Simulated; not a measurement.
## Single-point calculation of C₂H₁₁B₅

System: C₂H₁₁B₅.
Method: RKS r2SCAN-D4/def2-TZVP.

The geometry comes from this level: PBE-D4/def2-SVP.

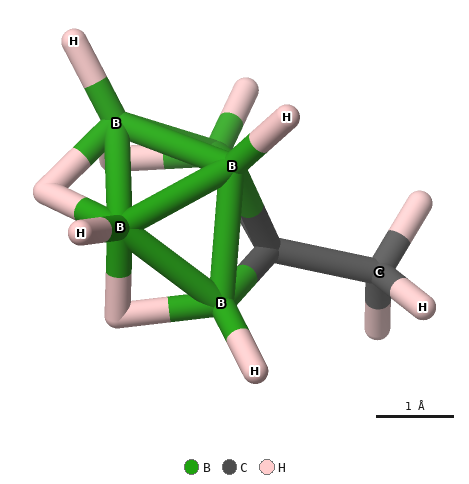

The structure as given in the input (stick view, seen at a tilt).

Input
```yaml
crystal:
  periodic: [false, false, false]
  atoms:
    - {symbol: B, position_ang: [-0.877238, 0.548674, 0.835292]}
    - {symbol: B, position_ang: [1.272943, 0.950433, -0.913541]}
    - {symbol: B, position_ang: [0.391338, 1.727343, 0.470280]}
    - {symbol: B, position_ang: [0.819191, 0.027671, 0.506229]}
    - {symbol: B, position_ang: [0.382918, -0.561885, -1.142930]}
    - {symbol: C, position_ang: [-0.684256, -0.675028, -0.057019]}
    - {symbol: C, position_ang: [-1.242013, -2.022181, 0.344124]}
    - {symbol: H, position_ang: [-2.208756, -2.178429, -0.179618]}
    - {symbol: H, position_ang: [-1.448601, -2.090840, 1.430893]}
    - {symbol: H, position_ang: [-0.578192, -2.861185, 0.054566]}
    - {symbol: H, position_ang: [-1.513949, 0.649796, 1.858560]}
    - {symbol: H, position_ang: [2.359864, 1.227294, -1.356811]}
    - {symbol: H, position_ang: [0.752537, 2.643698, 1.166246]}
    - {symbol: H, position_ang: [1.601160, -0.467016, 1.282118]}
    - {symbol: H, position_ang: [0.845946, -1.430051, -1.846205]}
    - {symbol: H, position_ang: [-0.913409, 1.764962, 0.200913]}
    - {symbol: H, position_ang: [0.640738, 2.138959, -0.792700]}
    - {symbol: H, position_ang: [0.399811, 0.607765, -1.860397]}
basis:
  gaussian: {orbitals: def2-TZVP, initial_orbitals: start.molden}
hamiltonian: {xc: r2scan, dispersion: d4}
scf: {omitted_lower_state_checks: [starts]}
output: {orbitals: {seedname: orbitals}}
```

Run on 4 threads of Arm Neoverse V1, 23 GiB of memory available, shared host.

Launched with:
```bash
dft run in.yaml --threads 4 --pin off --events-out ev --progress --plain --max-ram 8704MiB
```

The program's output
```
Functional definition: r2SCAN
  name "r2SCAN"
  cite "Furness, Kaplan, Ning, Perdew & Sun, J. Phys. Chem. Lett. 11, 8208 (2020) doi:10.1021/acs.jpclett.0c02405"
  cite "Furness, Kaplan, Ning, Perdew & Sun, J. Phys. Chem. Lett. 11, 9248 (2020) doi:10.1021/acs.jpclett.0c03077"
  parent r2scan
  parameter k0 = 0.174
  parameter k1 = 0.065
  parameter a1 = 4.9479
  exchange = r2scan_x(k0 = k0, k1 = k1, a1 = a1)
  correlation = r2scan_c
these checks for a lower state are left out or cut short: starts
1689 factors; their error is unknown
mean field evaluation 1: about -5633.4083 eV, gradient 5.3e0 eV
mean field evaluation 2: about -5633.4567 eV, gradient 4.6e-2 eV
mean field evaluation 4: about -5633.4324 eV, gradient 3.4e-4 eV
mean field -5633.43243139 eV, -207.0248233761 hartree, gradient 2.7e-5 eV, S^2 0.000000; 0 other end points of the search recorded, 0 dependent functions left out
reference -5633.43244933 eV, -207.0248240351 hartree; 24, 24 occupied and 259, 259 virtual orbitals, 1689 factors
Total energy: -5633.54539436 eV, -207.0289746886 hartree
Checks for a lower state left out: starts
```

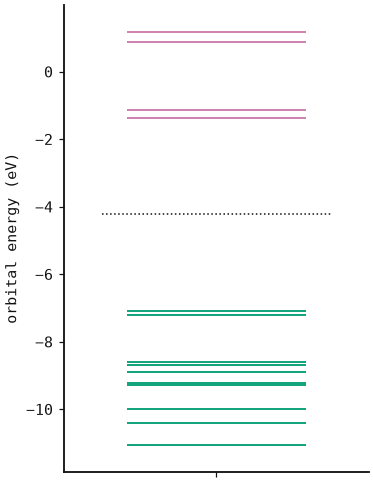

Orbital energies near the frontier; the dotted line parts filled from empty levels, and levels within 0.02 eV of each other stand side by side. Highest filled −7.10 eV, lowest empty −1.36 eV, 5.74 eV apart.

Key numbers

```json
{"quantity": "outcome", "value": "converged"}
{"quantity": "total energy", "value": "−5633.5454 eV"}
{"quantity": "mean-field energy", "value": "−5633.4324 eV"}
{"quantity": "dispersion energy", "value": "−0.1129 eV"}
{"quantity": "SCF solution under orbital rotations", "value": "stable"}
{"quantity": "HOMO", "value": "−7.10 eV"}
{"quantity": "LUMO", "value": "−1.36 eV"}
{"quantity": "wall time", "value": "7 s (CPU time 24 s)"}
{"quantity": "peak memory", "value": "0.46 GiB"}
```
